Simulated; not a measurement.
# O₂ (singlet): PBE, r2SCAN, PBE0, B3LYP, wB97M-V, B2PLYP, RPA-PBE over vertical spin and charge gaps, cc-pVDZ

Aim: run O₂ (singlet) with these functionals over vertical spin and charge gaps, and hold them against the top wave-function level at the same points.

Computed with an electronic-structure code, Gaussian basis. Level: cc-pVDZ, all electrons in the functionals, frozen cores in the correlation of double hybrids and RPA.

The runs, in order: PBE, r2SCAN, PBE0, B3LYP, wB97M-V, B2PLYP, RPA-PBE, at charge 0, singlet; charge 0, triplet; charge 1, doublet.

15 further runs of the same task are left out: 5 that didn't finish, 10 set aside as unsound or not needed.

### 1 The geometry

The geometry is a PBE0/def2-TZVP stationary point (not a proven minimum).

2 atoms, charge 0, spin multiplicity 1.

Atoms are counted from 1 here; the program's logs count them from 0.

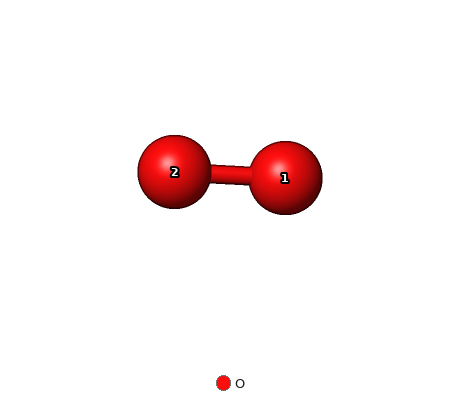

The geometry (oxygen red); atoms are numbered from 1 in the order of the file.

No dispersion term is added; wB97M-V holds VV10 nonlocal correlation. B3LYP takes the VWN-RPA correlation.

The geometry shown and the zero of energy belong to the point charge 0, singlet. The yardstick, UCCSD(T), and other wave-function levels (R restricted, U unrestricted, valence and pair active spaces) come from earlier runs.

### 2 PBE, charge 0, singlet

Contents of in.yaml:

```yaml
crystal:
  periodic: [false, false, false]
  atoms:
    - {symbol: O, position_ang: [0.000000, 0.000000, 0.000000]}
    - {symbol: O, position_ang: [0.000000, 0.000000, 1.192971]}
basis:
  gaussian: {orbitals: cc-pVDZ}
magnetization: {spin_polarized: true, initial_magnetization: 0}
hamiltonian: {xc: {name: PBE}}
output: {orbitals: {seedname: orbitals}}
```

Command:

```console
$ dft run in.yaml --threads 1 --pin off --events-out ev --progress --plain --max-ram 2502MiB
```

Standard output:

```text
Functional definition: PBE
  name "PBE"
  cite "Perdew, Burke & Ernzerhof, Phys. Rev. Lett. 77, 3865 (1996) doi:10.1103/PhysRevLett.77.3865"
  parent pbe
  parameter kappa = 0.804
  parameter beta = 0.06672455060314922
  exchange = pbe_x(kappa = kappa, mu = beta*pi^2/3)
  correlation = pbe_c(beta = beta)
270 factors; their error is unknown
mean field evaluation 1: about -4084.7848 eV, gradient 1.2e1 eV
mean field evaluation 2: about -4084.9465 eV, gradient 1.0e1 eV
mean field evaluation 4: about -4085.2217 eV, gradient 4.7e0 eV
mean field evaluation 8: about -4085.1709 eV, gradient 6.4e0 eV
mean field evaluation 16: about -4085.2570 eV, gradient 1.3e-5 eV
mean field evaluation 32: about -4085.2357 eV, gradient 4.1e0 eV
mean field evaluation 64: about -4086.5444 eV, gradient 1.1e-1 eV
mean field -4086.54447633 eV, -150.1777395457 hartree, gradient 6.0e-6 eV, S^2 1.001526; 5 other end points of the search recorded, 0 dependent functions left out
reference -4086.54448506 eV, -150.1777398668 hartree; 8, 8 occupied and 20, 20 virtual orbitals, 270 factors
Total energy: -4086.54448506 eV, -150.1777398668 hartree
```

It took 1.4 s on 1 thread of Arm Neoverse V1, shared host.

From the report: ⟨S²⟩ of the determinant 1.002 (pure singlet: 0.00). The determinant is far from a pure spin state, so its energy mixes those of several spin states (harmless only where they are near-degenerate, as at dissociation).

### 3 PBE, charge 0, triplet

in.yaml, as its differences from that of step 2:

```diff
@@ -7,3 +7,3 @@
   gaussian: {orbitals: cc-pVDZ}
-magnetization: {spin_polarized: true, initial_magnetization: 0}
+magnetization: {spin_polarized: true, initial_magnetization: 2}
 hamiltonian: {xc: {name: PBE}}
```

Launched as before.

Standard output:

```text
Functional definition: PBE
  name "PBE"
  cite "Perdew, Burke & Ernzerhof, Phys. Rev. Lett. 77, 3865 (1996) doi:10.1103/PhysRevLett.77.3865"
  parent pbe
  parameter kappa = 0.804
  parameter beta = 0.06672455060314922
  exchange = pbe_x(kappa = kappa, mu = beta*pi^2/3)
  correlation = pbe_c(beta = beta)
270 factors; their error is unknown
mean field evaluation 1: about -4086.4786 eV, gradient 1.2e1 eV
mean field evaluation 2: about -4086.7227 eV, gradient 8.3e0 eV
mean field evaluation 4: about -4086.9615 eV, gradient 1.3e-1 eV
mean field evaluation 8: about -4086.9408 eV, gradient 2.2e-3 eV
mean field -4086.94083975 eV, -150.1923056327 hartree, gradient 4.6e-6 eV, S^2 2.002937; 0 other end points of the search recorded, 0 dependent functions left out
reference -4086.94084859 eV, -150.1923059578 hartree; 9, 7 occupied and 19, 21 virtual orbitals, 270 factors
Total energy: -4086.94084859 eV, -150.1923059578 hartree
```

Wall time 0.39 s (1 thread of Arm Neoverse V1, shared host).

From the report: ⟨S²⟩ of the determinant 2.003 (pure triplet: 2.00).

From charge 0, singlet: -9.1 kcal/mol.

### 4 PBE, charge 1, doublet

in.yaml, as its differences from that of step 3:

```diff
@@ -7,3 +7,4 @@
   gaussian: {orbitals: cc-pVDZ}
-magnetization: {spin_polarized: true, initial_magnetization: 2}
+total_charge: 1
+magnetization: {spin_polarized: true, initial_magnetization: 1}
 hamiltonian: {xc: {name: PBE}}
```

The command is unchanged.

Standard output:

```text
Functional definition: PBE
  name "PBE"
  cite "Perdew, Burke & Ernzerhof, Phys. Rev. Lett. 77, 3865 (1996) doi:10.1103/PhysRevLett.77.3865"
  parent pbe
  parameter kappa = 0.804
  parameter beta = 0.06672455060314922
  exchange = pbe_x(kappa = kappa, mu = beta*pi^2/3)
  correlation = pbe_c(beta = beta)
270 factors; their error is unknown
mean field evaluation 1: about -4073.2564 eV, gradient 2.0e1 eV
mean field evaluation 2: about -4074.0239 eV, gradient 1.4e1 eV
mean field evaluation 4: about -4074.7055 eV, gradient 1.0e-1 eV
mean field evaluation 8: about -4074.6831 eV, gradient 3.6e-3 eV
mean field evaluation 16: about -4074.6852 eV, gradient 4.8e-2 eV
mean field -4074.68305460 eV, -149.7418403373 hartree, gradient 8.8e-6 eV, S^2 0.751118; 3 other end points of the search recorded, 0 dependent functions left out
reference -4074.68306363 eV, -149.7418406692 hartree; 8, 7 occupied and 20, 21 virtual orbitals, 270 factors
Total energy: -4074.68306363 eV, -149.7418406692 hartree
```

Run time: 0.51 s. Hardware: 1 thread of Arm Neoverse V1, shared host.

From the report: ⟨S²⟩ of the determinant 0.751 (pure doublet: 0.75).

From charge 0, singlet: +273.5 kcal/mol.

### 5 r2SCAN, charge 0, singlet

Contents of in.yaml:

```yaml
crystal:
  periodic: [false, false, false]
  atoms:
    - {symbol: O, position_ang: [0.000000, 0.000000, 0.000000]}
    - {symbol: O, position_ang: [0.000000, 0.000000, 1.192971]}
basis:
  gaussian: {orbitals: cc-pVDZ}
magnetization: {spin_polarized: true, initial_magnetization: 0}
hamiltonian: {xc: {name: r2SCAN}}
output: {forces: true}
```

Same command.

Standard output, cut to the lines that bear on the results:

```text
Functional definition: r2SCAN
  name "r2SCAN"
  cite "Furness, Kaplan, Ning, Perdew & Sun, J. Phys. Chem. Lett. 11, 8208 (2020) doi:10.1021/acs.jpclett.0c02405"
  cite "Furness, Kaplan, Ning, Perdew & Sun, J. Phys. Chem. Lett. 11, 9248 (2020) doi:10.1021/acs.jpclett.0c03077"
  parent r2scan
[...]
270 factors; their error is unknown
[...]
mean field -4088.51034448 eV, -150.2499838679 hartree, gradient 7.7e-6 eV, S^2 1.003634; 5 other end points of the search recorded, 0 dependent functions left out
[...]
reference -4088.51034625 eV, -150.2499839330 hartree; 8, 8 occupied and 20, 20 virtual orbitals, 270 factors
Total energy: -4088.51034625 eV, -150.2499839330 hartree
Atom 0 at     0.000000     0.000000     0.000000 Å, force    -0.000000    -0.000000    -1.561513 eV/Å
Atom 1 at     0.000000     0.000000     1.192971 Å, force     0.000000     0.000000     1.561513 eV/Å
Dipole moment:    -0.000000    -0.000000    -0.000000 e Å
```

Wall time 3.2 s (1 thread of Arm Neoverse V1, shared host).

From the report: ⟨S²⟩ of the determinant 1.004 (pure singlet: 0.00). The determinant is far from a pure spin state, so its energy mixes those of several spin states (harmless only where they are near-degenerate, as at dissociation).

### 6 r2SCAN, charge 0, triplet

in.yaml, as its differences from that of step 5:

```diff
@@ -7,4 +7,3 @@
   gaussian: {orbitals: cc-pVDZ}
-magnetization: {spin_polarized: true, initial_magnetization: 0}
+magnetization: {spin_polarized: true, initial_magnetization: 2}
 hamiltonian: {xc: {name: r2SCAN}}
-output: {forces: true}
```

Same command.

Standard output:

```text
Functional definition: r2SCAN
  name "r2SCAN"
  cite "Furness, Kaplan, Ning, Perdew & Sun, J. Phys. Chem. Lett. 11, 8208 (2020) doi:10.1021/acs.jpclett.0c02405"
  cite "Furness, Kaplan, Ning, Perdew & Sun, J. Phys. Chem. Lett. 11, 9248 (2020) doi:10.1021/acs.jpclett.0c03077"
  parent r2scan
  parameter k0 = 0.174
  parameter k1 = 0.065
  parameter a1 = 4.9479
  exchange = r2scan_x(k0 = k0, k1 = k1, a1 = a1)
  correlation = r2scan_c
270 factors; their error is unknown
mean field evaluation 1: about -4088.6826 eV, gradient 1.1e1 eV
mean field evaluation 2: about -4088.9496 eV, gradient 5.5e0 eV
mean field evaluation 4: about -4089.0568 eV, gradient 2.3e-1 eV
mean field evaluation 8: about -4089.0401 eV, gradient 8.5e-4 eV
mean field -4089.04009422 eV, -150.2694518118 hartree, gradient 1.8e-5 eV, S^2 2.007273; 0 other end points of the search recorded, 0 dependent functions left out
reference -4089.04009600 eV, -150.2694518771 hartree; 9, 7 occupied and 19, 21 virtual orbitals, 270 factors
Total energy: -4089.04009600 eV, -150.2694518771 hartree
```

Wall time 0.99 s (1 thread of Arm Neoverse V1, shared host).

From the report: ⟨S²⟩ of the determinant 2.007 (pure triplet: 2.00).

From charge 0, singlet: -12.2 kcal/mol.

### 7 r2SCAN, charge 1, doublet

in.yaml, as its differences from that of step 6:

```diff
@@ -7,3 +7,4 @@
   gaussian: {orbitals: cc-pVDZ}
-magnetization: {spin_polarized: true, initial_magnetization: 2}
+total_charge: 1
+magnetization: {spin_polarized: true, initial_magnetization: 1}
 hamiltonian: {xc: {name: r2SCAN}}
```

The command is unchanged.

Standard output:

```text
Functional definition: r2SCAN
  name "r2SCAN"
  cite "Furness, Kaplan, Ning, Perdew & Sun, J. Phys. Chem. Lett. 11, 8208 (2020) doi:10.1021/acs.jpclett.0c02405"
  cite "Furness, Kaplan, Ning, Perdew & Sun, J. Phys. Chem. Lett. 11, 9248 (2020) doi:10.1021/acs.jpclett.0c03077"
  parent r2scan
  parameter k0 = 0.174
  parameter k1 = 0.065
  parameter a1 = 4.9479
  exchange = r2scan_x(k0 = k0, k1 = k1, a1 = a1)
  correlation = r2scan_c
270 factors; their error is unknown
mean field evaluation 1: about -4075.2952 eV, gradient 1.7e1 eV
mean field evaluation 2: about -4076.0016 eV, gradient 9.4e0 eV
mean field evaluation 4: about -4076.3156 eV, gradient 1.3e-1 eV
mean field evaluation 8: about -4076.2959 eV, gradient 3.5e-3 eV
mean field evaluation 16: about -4076.2986 eV, gradient 8.0e-2 eV
mean field -4076.29594887 eV, -149.8011131085 hartree, gradient 2.0e-5 eV, S^2 0.752614; 2 other end points of the search recorded, 0 dependent functions left out
reference -4076.29595048 eV, -149.8011131677 hartree; 8, 7 occupied and 20, 21 virtual orbitals, 270 factors
Total energy: -4076.29595048 eV, -149.8011131677 hartree
```

Run time: 1.3 s. Hardware: 1 thread of Arm Neoverse V1, shared host.

From the report: ⟨S²⟩ of the determinant 0.753 (pure doublet: 0.75).

From charge 0, singlet: +281.7 kcal/mol.

### 8 PBE0, charge 0, singlet

Contents of in.yaml:

```yaml
crystal:
  periodic: [false, false, false]
  atoms:
    - {symbol: O, position_ang: [0.000000, 0.000000, 0.000000]}
    - {symbol: O, position_ang: [0.000000, 0.000000, 1.192971]}
basis:
  gaussian: {orbitals: cc-pVDZ}
magnetization: {spin_polarized: true, initial_magnetization: 0}
hamiltonian: {xc: {name: PBE0}}
output: {forces: true, orbitals: {seedname: orbitals}}
```

Same command.

Standard output, cut to the lines that bear on the results:

```text
Functional definition: PBE0
  name "PBE0"
  cite "Adamo & Barone, J. Chem. Phys. 110, 6158 (1999) doi:10.1063/1.478522"
  cite "Perdew, Burke & Ernzerhof, Phys. Rev. Lett. 77, 3865 (1996) doi:10.1103/PhysRevLett.77.3865"
  parent pbe
[...]
261 factors; integrals over basis functions are off by at most 1.1e-3 eV
[...]
mean field -4086.20342940 eV, -150.1652063021 hartree, gradient 4.4e-5 eV, S^2 1.003806; 4 other end points of the search recorded, 0 dependent functions left out
[...]
reference -4086.20343590 eV, -150.1652065412 hartree; 8, 8 occupied and 20, 20 virtual orbitals, 261 factors
Total energy: -4086.20343590 eV, -150.1652065412 hartree
Atom 0 at     0.000000     0.000000     0.000000 Å, force     0.000000     0.000000    -0.339808 eV/Å
Atom 1 at     0.000000     0.000000     1.192971 Å, force    -0.000000    -0.000000     0.339808 eV/Å
Dipole moment:    -0.000000    -0.000000    -0.000000 e Å
```

Wall time 0.9 s (1 thread of Arm Neoverse V1, shared host).

From the report: ⟨S²⟩ of the determinant 1.004 (pure singlet: 0.00). The determinant is far from a pure spin state, so its energy mixes those of several spin states (harmless only where they are near-degenerate, as at dissociation).

### 9 PBE0, charge 0, triplet

Contents of in.yaml:

```yaml
crystal:
  periodic: [false, false, false]
  atoms:
    - {symbol: O, position_ang: [0.000000, 0.000000, 0.000000]}
    - {symbol: O, position_ang: [0.000000, 0.000000, 1.192971]}
basis:
  gaussian: {orbitals: cc-pVDZ}
magnetization: {spin_polarized: true, initial_magnetization: 2}
hamiltonian: {xc: {name: PBE0}}
output: {orbitals: {seedname: orbitals}}
```

Launched as before.

Standard output:

```text
Functional definition: PBE0
  name "PBE0"
  cite "Adamo & Barone, J. Chem. Phys. 110, 6158 (1999) doi:10.1063/1.478522"
  cite "Perdew, Burke & Ernzerhof, Phys. Rev. Lett. 77, 3865 (1996) doi:10.1103/PhysRevLett.77.3865"
  parent pbe
  parameter a = 0.25
  parameter kappa = 0.804
  parameter beta = 0.06672455060314922
  exchange = (1 - a)*pbe_x(kappa = kappa, mu = beta*pi^2/3) + a*exact_x
  correlation = pbe_c(beta = beta)
261 factors; integrals over basis functions are off by at most 1.1e-3 eV
mean field evaluation 1: about -4086.3584 eV, gradient 9.7e0 eV
mean field evaluation 2: about -4086.6159 eV, gradient 3.6e0 eV
mean field evaluation 4: about -4086.6582 eV, gradient 2.1e-1 eV
mean field evaluation 8: about -4086.6601 eV, gradient 8.1e-4 eV
mean field -4086.66005615 eV, -150.1819870257 hartree, gradient 5.3e-6 eV, S^2 2.006857; 0 other end points of the search recorded, 0 dependent functions left out
reference -4086.66006273 eV, -150.1819872677 hartree; 9, 7 occupied and 19, 21 virtual orbitals, 261 factors
Total energy: -4086.66006273 eV, -150.1819872677 hartree
```

Wall time 0.39 s (1 thread of Arm Neoverse V1, shared host).

From the report: ⟨S²⟩ of the determinant 2.007 (pure triplet: 2.00).

From charge 0, singlet: -10.5 kcal/mol.

### 10 PBE0, charge 1, doublet

in.yaml, as its differences from that of step 9:

```diff
@@ -7,3 +7,4 @@
   gaussian: {orbitals: cc-pVDZ}
-magnetization: {spin_polarized: true, initial_magnetization: 2}
+total_charge: 1
+magnetization: {spin_polarized: true, initial_magnetization: 1}
 hamiltonian: {xc: {name: PBE0}}
```

Launched as before.

Standard output:

```text
Functional definition: PBE0
  name "PBE0"
  cite "Adamo & Barone, J. Chem. Phys. 110, 6158 (1999) doi:10.1063/1.478522"
  cite "Perdew, Burke & Ernzerhof, Phys. Rev. Lett. 77, 3865 (1996) doi:10.1103/PhysRevLett.77.3865"
  parent pbe
  parameter a = 0.25
  parameter kappa = 0.804
  parameter beta = 0.06672455060314922
  exchange = (1 - a)*pbe_x(kappa = kappa, mu = beta*pi^2/3) + a*exact_x
  correlation = pbe_c(beta = beta)
261 factors; integrals over basis functions are off by at most 1.1e-3 eV
mean field evaluation 1: about -4073.1349 eV, gradient 1.4e1 eV
mean field evaluation 2: about -4073.6961 eV, gradient 7.1e0 eV
mean field evaluation 4: about -4073.8761 eV, gradient 1.0e-1 eV
mean field evaluation 8: about -4073.8763 eV, gradient 1.1e-3 eV
mean field evaluation 16: about -4072.1765 eV, gradient 7.2e0 eV
mean field -4073.87633339 eV, -149.7121938795 hartree, gradient 3.5e-6 eV, S^2 0.752676; 1 other end points of the search recorded, 0 dependent functions left out
reference -4073.87634022 eV, -149.7121941306 hartree; 8, 7 occupied and 20, 21 virtual orbitals, 261 factors
Total energy: -4073.87634022 eV, -149.7121941306 hartree
```

It took 0.45 s on 1 thread of Arm Neoverse V1, shared host.

From the report: ⟨S²⟩ of the determinant 0.753 (pure doublet: 0.75).

From charge 0, singlet: +284.3 kcal/mol.

### 11 B3LYP, charge 0, singlet

Contents of in.yaml:

```yaml
crystal:
  periodic: [false, false, false]
  atoms:
    - {symbol: O, position_ang: [0.000000, 0.000000, 0.000000]}
    - {symbol: O, position_ang: [0.000000, 0.000000, 1.192971]}
basis:
  gaussian: {orbitals: cc-pVDZ}
magnetization: {spin_polarized: true, initial_magnetization: 0}
hamiltonian: {xc: {name: B3LYP}}
```

Same command.

Standard output, cut to the lines that bear on the results:

```text
Functional definition: B3LYP
  name "B3LYP"
  cite "Stephens, Devlin, Chabalowski & Frisch, J. Phys. Chem. 98, 11623 (1994) doi:10.1021/j100096a001"
  cite "Becke, Phys. Rev. A 38, 3098 (1988) doi:10.1103/PhysRevA.38.3098"
  cite "Lee, Yang & Parr, Phys. Rev. B 37, 785 (1988) doi:10.1103/PhysRevB.37.785"
  cite "Vosko, Wilk & Nusair, Can. J. Phys. 58, 1200 (1980) doi:10.1139/p80-159"
[...]
261 factors; integrals over basis functions are off by at most 1.1e-3 eV
[...]
mean field -4090.33997158 eV, -150.3172214234 hartree, gradient 3.8e-5 eV, S^2 1.003254; 4 other end points of the search recorded, 0 dependent functions left out
reference -4090.34006047 eV, -150.3172246902 hartree; 8, 8 occupied and 20, 20 virtual orbitals, 261 factors
Total energy: -4090.34006047 eV, -150.3172246902 hartree
```

It took 0.9 s on 1 thread of Arm Neoverse V1, shared host.

From the report: ⟨S²⟩ of the determinant 1.003 (pure singlet: 0.00). The determinant is far from a pure spin state, so its energy mixes those of several spin states (harmless only where they are near-degenerate, as at dissociation).

### 12 B3LYP, charge 0, triplet

in.yaml, as its differences from that of step 11:

```diff
@@ -7,3 +7,3 @@
   gaussian: {orbitals: cc-pVDZ}
-magnetization: {spin_polarized: true, initial_magnetization: 0}
+magnetization: {spin_polarized: true, initial_magnetization: 2}
 hamiltonian: {xc: {name: B3LYP}}
```

The command is unchanged.

Standard output, cut to the lines that bear on the results:

```text
Functional definition: B3LYP
  name "B3LYP"
  cite "Stephens, Devlin, Chabalowski & Frisch, J. Phys. Chem. 98, 11623 (1994) doi:10.1021/j100096a001"
  cite "Becke, Phys. Rev. A 38, 3098 (1988) doi:10.1103/PhysRevA.38.3098"
  cite "Lee, Yang & Parr, Phys. Rev. B 37, 785 (1988) doi:10.1103/PhysRevB.37.785"
  cite "Vosko, Wilk & Nusair, Can. J. Phys. 58, 1200 (1980) doi:10.1139/p80-159"
[...]
261 factors; integrals over basis functions are off by at most 1.1e-3 eV
[...]
mean field -4090.78732989 eV, -150.3336615383 hartree, gradient 2.2e-6 eV, S^2 2.006176; 0 other end points of the search recorded, 0 dependent functions left out
reference -4090.78741931 eV, -150.3336648242 hartree; 9, 7 occupied and 19, 21 virtual orbitals, 261 factors
Total energy: -4090.78741931 eV, -150.3336648242 hartree
```

Run time: 0.39 s. Hardware: 1 thread of Arm Neoverse V1, shared host.

From the report: ⟨S²⟩ of the determinant 2.006 (pure triplet: 2.00).

From charge 0, singlet: -10.3 kcal/mol.

### 13 B3LYP, charge 1, doublet

in.yaml, as its differences from that of step 12:

```diff
@@ -7,3 +7,4 @@
   gaussian: {orbitals: cc-pVDZ}
-magnetization: {spin_polarized: true, initial_magnetization: 2}
+total_charge: 1
+magnetization: {spin_polarized: true, initial_magnetization: 1}
 hamiltonian: {xc: {name: B3LYP}}
```

The command is unchanged.

Standard output, cut to the lines that bear on the results:

```text
Functional definition: B3LYP
  name "B3LYP"
  cite "Stephens, Devlin, Chabalowski & Frisch, J. Phys. Chem. 98, 11623 (1994) doi:10.1021/j100096a001"
  cite "Becke, Phys. Rev. A 38, 3098 (1988) doi:10.1103/PhysRevA.38.3098"
  cite "Lee, Yang & Parr, Phys. Rev. B 37, 785 (1988) doi:10.1103/PhysRevB.37.785"
  cite "Vosko, Wilk & Nusair, Can. J. Phys. 58, 1200 (1980) doi:10.1139/p80-159"
[...]
261 factors; integrals over basis functions are off by at most 1.1e-3 eV
[...]
mean field -4078.03760748 eV, -149.8651178819 hartree, gradient 8.7e-5 eV, S^2 0.752388; 0 other end points of the search recorded, 0 dependent functions left out
reference -4078.03770466 eV, -149.8651214531 hartree; 8, 7 occupied and 20, 21 virtual orbitals, 261 factors
Total energy: -4078.03770466 eV, -149.8651214531 hartree
```

Wall time 0.42 s (1 thread of Arm Neoverse V1, shared host).

From the report: ⟨S²⟩ of the determinant 0.752 (pure doublet: 0.75).

From charge 0, singlet: +283.7 kcal/mol.

### 14 wB97M-V, charge 0, singlet

Contents of in.yaml:

```yaml
crystal:
  periodic: [false, false, false]
  atoms:
    - {symbol: O, position_ang: [0.000000, 0.000000, 0.000000]}
    - {symbol: O, position_ang: [0.000000, 0.000000, 1.192971]}
basis:
  gaussian: {orbitals: cc-pVDZ}
magnetization: {spin_polarized: true, initial_magnetization: 0}
hamiltonian: {xc: {name: wB97M-V}}
output: {forces: true, orbitals: {seedname: orbitals}}
```

Launched as before.

Standard output, cut to the lines that bear on the results:

```text
Functional definition: wB97M-V
  name "wB97M-V"
  cite "Mardirossian & Head-Gordon, J. Chem. Phys. 144, 214110 (2016) doi:10.1063/1.4952647"
  cite "Becke, J. Chem. Phys. 107, 8554 (1997) doi:10.1063/1.475007"
  cite "Vydrov & Van Voorhis, J. Chem. Phys. 133, 244103 (2010) doi:10.1063/1.3521275"
  # Of w^i u^j: cxij and so on, Table III.
[...]
  gx(w, u) = 1 - cx + cx01*u + cx10*w
  gss(w, u) = css00 + css04*u^4 + css10*w + css20*w^2 + css43*w^4*u^3
  gos(w, u) = cos00 + cos10*w + (cos20 + cos21*u)*w^2 + (cos60 + cos61*u)*w^6
[...]
      + integral(e_c_pw_mod_opposite_spin*gos(b97_w_opposite, b97_u_opposite)) + vv10(b, c)
261 factors; integrals over basis functions are off by at most 1.1e-3 eV
50 factors; integrals over basis functions are off by at most 1.0e-4 eV
[...]
mean field -4089.17959691 eV, -150.2745784409 hartree, gradient 4.8e-5 eV, S^2 1.002304; 4 other end points of the search recorded, 0 dependent functions left out
[...]
reference -4089.17960561 eV, -150.2745787608 hartree; 8, 8 occupied and 20, 20 virtual orbitals, 261 factors
Total energy: -4089.17960561 eV, -150.2745787608 hartree
Atom 0 at     0.000000     0.000000     0.000000 Å, force     0.000000    -0.000000    -0.711855 eV/Å
Atom 1 at     0.000000     0.000000     1.192971 Å, force     0.000000     0.000000     0.711855 eV/Å
Dipole moment:    -0.000000    -0.000000    -0.000000 e Å
```

Wall time 3.6 s (1 thread of Arm Neoverse V1, shared host).

From the report: ⟨S²⟩ of the determinant 1.002 (pure singlet: 0.00). The determinant is far from a pure spin state, so its energy mixes those of several spin states (harmless only where they are near-degenerate, as at dissociation).

(Part 1 of 2 ends here.)
